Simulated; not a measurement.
# Heat capacity of Al₂O₃ from its phonons

Corundum (Al₂O₃), trigonal, space group R3̄c (No. 167), a = 4.729 Å and c = 12.890 Å. The phonons behind the curve were computed with LDA by density-functional perturbation theory on 2 × 2 × 2 wavevectors (a plane-wave cutoff of 420 eV and 6 × 6 × 6 k-points), at the computed lattice constants.

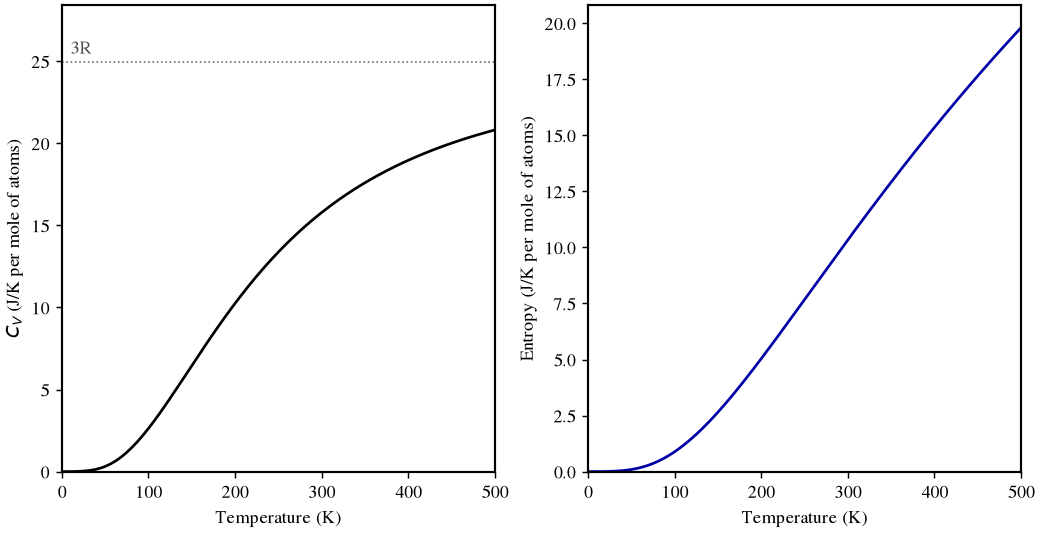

At 300 K the heat capacity is 15.8 J/K per mole of atoms, 63 % of the classical 3R = 24.9. Half of 3R is reached at 234 K. The highest phonon frequency is 899 cm⁻¹, which corresponds to 1294 K: far below that temperature the stiffest modes are hardly excited. The vibrational entropy at 300 K is 10.3 J/K per mole of atoms. The calculation is harmonic and at constant volume, so a measured heat capacity at constant pressure lies somewhat higher at high temperature.

Run time: 3.1 min on 4 threads of Arm Neoverse V1, shared host (DFPT phonons, LDA, Al2O3, 10 atoms, k-mesh 6×6×6, cutoff 420 eV, q-mesh 2×2×2).
